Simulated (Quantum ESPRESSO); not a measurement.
# CuCl (Nantokite): zone-centre phonons

Aim: the zone-centre modes of CuCl (Nantokite).

Main program and level: Quantum ESPRESSO 7.5; DFT LDA, scalar-relativistic, plane waves, PseudoDojo norm-conserving pseudopotentials.

The database entry behind the starting cell differs from later determinations by our own check (0.1 to 0.3 % short, probably kX units), so it need not match the best structure at ambient conditions.

In doubt: a PseudoDojo file used here is known to give poor structures and forces, which bears on pressures, cells, forces and phonons.

**1. Set-up**

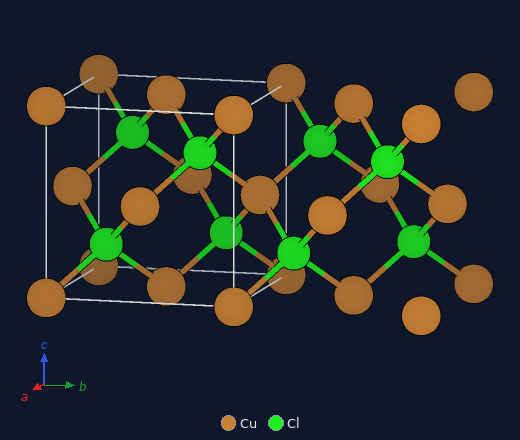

Start, viewed slightly off an axis; copper orange, chlorine green. 1×2×1 cells are drawn. This picture shows the conventional cell, with its axes. Bonds to atoms that aren't drawn are left out. Some periodic images of atoms are drawn too.

**2. A first look**

Before anything dear is run, a loose run with smearing shows whether this is a metal and how far the cell is from rest.

Input file probe.in:

```
&CONTROL
  calculation = 'scf'
  prefix      = 'x'
  outdir      = './tmp'
  pseudo_dir  = './pseudo'
  tprnfor     = .true.
  tstress     = .true.
  verbosity   = 'high'
/
&SYSTEM
  ibrav       = 0
  nat         = 2
  ntyp        = 2
  ecutwfc     = 92.0
  occupations = 'smearing'
  smearing    = 'gaussian'
  degauss     = 0.01
/
&ELECTRONS
  conv_thr         = 1.0d-07
  mixing_beta      = 0.7
  electron_maxstep = 100
/
ATOMIC_SPECIES
 Cu     63.5460  Cu.upf
 Cl     35.4500  Cl.upf
CELL_PARAMETERS angstrom
     0.000000000    2.702850000    2.702850000
     2.702850000    0.000000000    2.702850000
     2.702850000    2.702850000    0.000000000
ATOMIC_POSITIONS crystal
 Cu     0.000000000   0.000000000   0.000000000
 Cl     0.250000000   0.250000000   0.250000000
K_POINTS automatic
 6 6 6 0 0 0
```

Launch:

```bash
> OMP_NUM_THREADS=1 mpirun -n 4 pw.x -nk 4 -in probe.in > probe.out
```

Output:

```text
[banners, grids, parts of the stress and lines that vanish by symmetry left out]
Program PWSCF v.7.5
     Message from routine setup:
     using ibrav=0 with symmetry is DISCOURAGED, use correct ibrav instead
[...]
kinetic-energy cutoff     =      92.0000  Ry
     charge density cutoff     =     368.0000  Ry
     scf convergence threshold =      1.0E-07
[...]
Exchange-correlation= SLA  PW   NOGX NOGC
                           (   1   4   0   0   0   0   0)
[...]
24 Sym. Ops. (no inversion) found
[...]
(     0          1          0      )
                  (     0          0          1      )
[...]
( -0.0000000  1.0000000  0.0000000 )
                  ( -0.0000000  0.0000000  1.0000000 )
[...]
(     1          0         -1      )
                  (     0          0         -1      )
[...]
(  0.0000000  1.0000000 -0.0000000 )
[...]
(     1         -1          0      )
                  (     0         -1          0      )
[...]
(  0.0000000 -0.0000000  1.0000000 )
                  (  0.0000000 -1.0000000  0.0000000 )
[...]
number of k points=    16  Gaussian smearing, width (Ry)=  0.0100
[...]
End of self-consistent calculation
[...]
the Fermi energy is     7.4118 ev
!    total energy              =    -411.77316440 Ry
[...]
convergence has been achieved in   7 iterations
[...]
atom    1 type  1   force =     0.00000000    0.00000000    0.00000000
     atom    2 type  2   force =     0.00000000   -0.00000000   -0.00000000
[...]
Total force =     0.000000     Total SCF correction =     0.000000
[...]
total   stress  (Ry/bohr**3)                   (kbar)     P=      -62.85
[...]
XML data file, charge density, pseudopotentials, collected wavefunctions

   JOB DONE.
```

It took 3.6 s on 4 MPI ranks of Intel Xeon 6975P-C (Granite Rapids), shared host.

Read from the output:

* volume per atom: 19.75 Å³
* pressure: -6.285 GPa
* gap on the k-mesh: 0.3877 eV

A gap of 0.39 eV opens on this mesh, so the crystal is taken as an insulator; the start stands at -6.3 GPa.

**3. Relaxation**

The relaxation runs at a cutoff a fifth above that of the response, since stress converges more slowly with the basis than frequencies do. Forces and stress are brought to rest with tight thresholds.

Input file relax.in:

```
&CONTROL
  calculation   = 'vc-relax'
  prefix        = 'x'
  outdir        = './tmp'
  pseudo_dir    = './pseudo'
  tprnfor       = .true.
  tstress       = .true.
  forc_conv_thr = 2.0d-05
  etot_conv_thr = 1.0d-07
  nstep         = 40
/
&SYSTEM
  ibrav       = 0
  nat         = 2
  ntyp        = 2
  ecutwfc     = 110
  occupations = 'fixed'
  nbnd        = 15
/
&ELECTRONS
  conv_thr         = 1.0d-11
  mixing_beta      = 0.7
  electron_maxstep = 100
/
&IONS
/
&CELL
  press_conv_thr = 0.2
/
ATOMIC_SPECIES
 Cu     63.5460  Cu.upf
 Cl     35.4500  Cl.upf
CELL_PARAMETERS angstrom
     0.000000000    2.702850000    2.702850000
     2.702850000    0.000000000    2.702850000
     2.702850000    2.702850000    0.000000000
ATOMIC_POSITIONS crystal
 Cu     0.000000000   0.000000000   0.000000000
 Cl     0.250000000   0.250000000   0.250000000
K_POINTS automatic
 10 10 10 0 0 0
```

Launch:

```bash
> OMP_NUM_THREADS=1 mpirun -n 4 pw.x -nk 4 -in relax.in > relax.out
```

Output:

```text
[banners, grids, parts of the stress and lines that vanish by symmetry left out]
[banner, memory and clock lines left out]
Program PWSCF v.7.5

[...]
kinetic-energy cutoff     =     110.0000  Ry
     charge density cutoff     =     440.0000  Ry
     scf convergence threshold =      1.0E-11
[...]
energy convergence thresh.=      1.0E-07
     force convergence thresh. =      2.0E-05
     press convergence thresh. =      2.0E-01
     Exchange-correlation= SLA  PW   NOGX NOGC
                           (   1   4   0   0   0   0   0)
[...]
24 Sym. Ops. (no inversion) found
[...]
number of k points=    47
[...]
End of self-consistent calculation
[...]
highest occupied, lowest unoccupied level (ev):     7.1916    7.5815
!    total energy              =    -411.77329236 Ry
[...]
convergence has been achieved in  10 iterations
[...]
atom    1 type  1   force =    -0.00000000    0.00000000   -0.00000000
     atom    2 type  2   force =    -0.00000000   -0.00000000   -0.00000000
     Total force =     0.000000     Total SCF correction =     0.000000
[...]
total   stress  (Ry/bohr**3)                   (kbar)     P=      -62.66
[...]
number of bfgs steps    =   0
[...]
CELL_PARAMETERS (angstrom)
[...]
ATOMIC_POSITIONS (crystal)
Cu               0.0000000000       -0.0000000000        0.0000000000
Cl               0.2500000000        0.2500000000        0.2500000000
[...]
New effective cutoffs (rho, wfc):  449.51  112.38
[...]
End of self-consistent calculation
[...]
highest occupied, lowest unoccupied level (ev):     7.6380    8.0881
!    total energy              =    -411.77649126 Ry
[...]
convergence has been achieved in   9 iterations
[...]
atom    1 type  1   force =     0.00000000   -0.00000000   -0.00000000
     atom    2 type  2   force =    -0.00000000    0.00000000    0.00000000
     Total force =     0.000000     Total SCF correction =     0.000000
[...]
total   stress  (Ry/bohr**3)                   (kbar)     P=      -48.55
[...]
number of bfgs steps    =   1
[...]
CELL_PARAMETERS (angstrom)
[...]
ATOMIC_POSITIONS (crystal)
Cu              -0.0000000000       -0.0000000000        0.0000000000
Cl               0.2500000000        0.2500000000        0.2500000000
[...]
New effective cutoffs (rho, wfc):  464.38  116.10
[...]
End of self-consistent calculation
[...]
highest occupied, lowest unoccupied level (ev):     8.3459    8.8964
!    total energy              =    -411.77947403 Ry
[...]
convergence has been achieved in  11 iterations
[...]
atom    1 type  1   force =    -0.00000000    0.00000000   -0.00000000
     atom    2 type  2   force =     0.00000000    0.00000000   -0.00000000
     Total force =     0.000000     Total SCF correction =     0.000000
[...]
total   stress  (Ry/bohr**3)                   (kbar)     P=      -21.39
[...]
number of bfgs steps    =   2
[...]
CELL_PARAMETERS (angstrom)
[...]
ATOMIC_POSITIONS (crystal)
[...]
New effective cutoffs (rho, wfc):  475.92  118.98
[...]
End of self-consistent calculation
[...]
highest occupied, lowest unoccupied level (ev):     8.9042    9.5374
!    total energy              =    -411.78002132 Ry
[...]
convergence has been achieved in  11 iterations
[...]
atom    1 type  1   force =    -0.00000000    0.00000000    0.00000000
     atom    2 type  2   force =     0.00000000   -0.00000000   -0.00000000
     Total force =     0.000000     Total SCF correction =     0.000000
[...]
total   stress  (Ry/bohr**3)                   (kbar)     P=        4.22
[...]
number of bfgs steps    =   3
[...]
CELL_PARAMETERS (angstrom)
[...]
ATOMIC_POSITIONS (crystal)
[...]
New effective cutoffs (rho, wfc):  474.03  118.51
[...]
End of self-consistent calculation
[...]
highest occupied, lowest unoccupied level (ev):     8.8122    9.4316
!    total energy              =    -411.78004026 Ry
[...]
convergence has been achieved in  10 iterations
[...]
atom    1 type  1   force =     0.00000000    0.00000000    0.00000000
     atom    2 type  2   force =     0.00000000    0.00000000    0.00000000
     Total force =     0.000000     Total SCF correction =     0.000000
[...]
total   stress  (Ry/bohr**3)                   (kbar)     P=       -0.26
[...]
number of bfgs steps    =   4
[...]
CELL_PARAMETERS (angstrom)
[...]
ATOMIC_POSITIONS (crystal)
[...]
New effective cutoffs (rho, wfc):  474.14  118.54
[...]
End of self-consistent calculation
[...]
highest occupied, lowest unoccupied level (ev):     8.8176    9.4378
!    total energy              =    -411.78004033 Ry
[...]
convergence has been achieved in   6 iterations
[...]
atom    1 type  1   force =     0.00000000    0.00000000    0.00000000
     atom    2 type  2   force =    -0.00000000   -0.00000000    0.00000000
     Total force =     0.000000     Total SCF correction =     0.000000
[...]
total   stress  (Ry/bohr**3)                   (kbar)     P=       -0.00
[...]
bfgs converged in   6 scf cycles and   5 bfgs steps
[...]
End of BFGS Geometry Optimization
     Final enthalpy           =    -411.7800403319 Ry
     File ./tmp/x.bfgs deleted, as requested
[...]
CELL_PARAMETERS (angstrom)
[...]
ATOMIC_POSITIONS (crystal)
Cu               0.0000000000       -0.0000000000       -0.0000000000
Cl               0.2500000000        0.2500000000        0.2500000000
[...]
Final scf calculation at the relaxed structure.
[...]
kinetic-energy cutoff     =     110.0000  Ry
     charge density cutoff     =     440.0000  Ry
     scf convergence threshold =      1.0E-13
[...]
press convergence thresh. =      2.0E-01
     Exchange-correlation= SLA  PW   NOGX NOGC
                           (   1   4   0   0   0   0   0)
[...]
24 Sym. Ops. (no inversion) found
[...]
number of k points=    47
[...]
c_bands:  1 eigenvalues not converged
[...]
End of self-consistent calculation
[...]
highest occupied, lowest unoccupied level (ev):     8.8176    9.4378
!    total energy              =    -411.78003137 Ry
[...]
convergence has been achieved in  12 iterations
[...]
atom    1 type  1   force =    -0.00000000    0.00000000    0.00000000
     atom    2 type  2   force =     0.00000000   -0.00000000    0.00000000
     Total force =     0.000000     Total SCF correction =     0.000000
[...]
total   stress  (Ry/bohr**3)                   (kbar)     P=       -0.05
[...]
XML data file, charge density, pseudopotentials, collected wavefunctions
```

The job ended after 67 s (4 MPI ranks; 4.5 min of CPU time).

Step by step:

```csv
step,energy less that of the first step (eV),largest force (eV/Å),pressure (GPa),volume (Å³)
1,0.0000,0.0000,-6.27,39.49
2,-0.0435,0.0000,-4.85,38.24
3,-0.0841,0.0000,-2.14,36.42
4,-0.0916,0.0000,0.42,35.10
5,-0.0918,0.0000,-0.03,35.31
6,-0.0918,0.0000,0.00,35.30
7,-0.0917,0.0000,-0.01,35.30
```

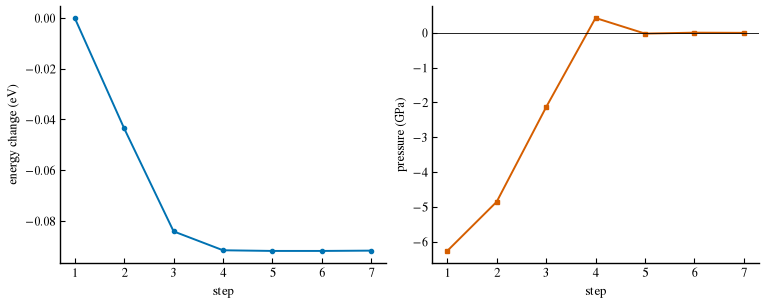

Energy and pressure along the relaxation.

```
conventional cell, symmetrised  before  after   change
                         a (Å)   5.406  5.207   -3.7 %
                         b (Å)   5.406  5.207   -3.7 %
                         c (Å)   5.406  5.207   -3.7 %
              volume (Å³/atom)   19.75  17.65  -10.6 %
```

Final coordinates:

```xyz
2
Lattice="0.0000 2.6037 2.6037 2.6037 0.0000 2.6037 2.6037 2.6037 0.0000" Properties=species:S:1:pos:R:3 pbc="T T T"
Cu    0.0000    0.0000    0.0000
Cl    1.3018    1.3018    1.3018
```

The last row of the table of steps is pw.x's closing run on a basis chosen anew for the final cell, so its energy can jump.

Read from the output:

```yaml
volume_per_atom: 17.65 Å³
pressure: -0.005 GPa
gap_on_the_k_mesh: 0.6202 eV
```

The volume changes by -10.6 % from the cell with which this run began.

**4. Ground state**

Perturbation theory inherits every error of the wavefunctions, so the threshold is set near the limit of the arithmetic. With a gap, occupations are fixed, which also allows the response to an electric field.

Input file scf.in:

```
&CONTROL
  calculation = 'scf'
  prefix      = 'x'
  outdir      = './tmp'
  pseudo_dir  = './pseudo'
  tprnfor     = .true.
  tstress     = .true.
/
&SYSTEM
  ibrav       = 0
  nat         = 2
  ntyp        = 2
  ecutwfc     = 92.0
  occupations = 'fixed'
  nbnd        = 15
/
&ELECTRONS
  conv_thr         = 1.0d-12
  mixing_beta      = 0.7
  electron_maxstep = 100
/
ATOMIC_SPECIES
 Cu     63.5460  Cu.upf
 Cl     35.4500  Cl.upf
CELL_PARAMETERS angstrom
     0.000000000    2.603666753    2.603666753
     2.603666753    0.000000000    2.603666753
     2.603666753    2.603666753    0.000000000
ATOMIC_POSITIONS crystal
 Cu     0.000000000   0.000000000   0.000000000
 Cl     0.250000000   0.250000000   0.250000000
K_POINTS automatic
 10 10 10 0 0 0
```

Launch:

```bash
> OMP_NUM_THREADS=1 mpirun -n 4 pw.x -nk 4 -in scf.in > scf.out
```

Output:

```text
[banners, grids, parts of the stress and lines that vanish by symmetry left out]
[banner, memory and clock lines left out]
Program PWSCF v.7.5

[...]
kinetic-energy cutoff     =      92.0000  Ry
     charge density cutoff     =     368.0000  Ry
     scf convergence threshold =      1.0E-12
[...]
Exchange-correlation= SLA  PW   NOGX NOGC
                           (   1   4   0   0   0   0   0)
[...]
24 Sym. Ops. (no inversion) found
[...]
number of k points=    47
[...]
End of self-consistent calculation
[...]
highest occupied, lowest unoccupied level (ev):     8.8176    9.4379
!    total energy              =    -411.77999608 Ry
[...]
convergence has been achieved in  12 iterations
[...]
atom    1 type  1   force =     0.00000000    0.00000000    0.00000000
     atom    2 type  2   force =     0.00000000    0.00000000    0.00000000
     Total force =     0.000000     Total SCF correction =     0.000000
[...]
total   stress  (Ry/bohr**3)                   (kbar)     P=       -0.14
[...]
XML data file, charge density, pseudopotentials, collected wavefunctions
```

The job ended after 10 s (4 MPI ranks).

This step gave:

- pressure: -0.01400 GPa
- gap on the k-mesh: 0.6203 eV

The cell stands at -0.014 GPa, close enough for phonons.

[end of part 1 of 2]

[Host names and launcher messages were left out of these logs when they were recorded.]

[Logs are printed without paths, hosts, clocks, repeated set-up lines and the standing remarks that a program may print on its own settings, such as how far it seeks lower states.]

[Hosts, paths, dates, database ids (printed as entryN), source tags and the programs' standing remarks are cut or masked in the printed files.]
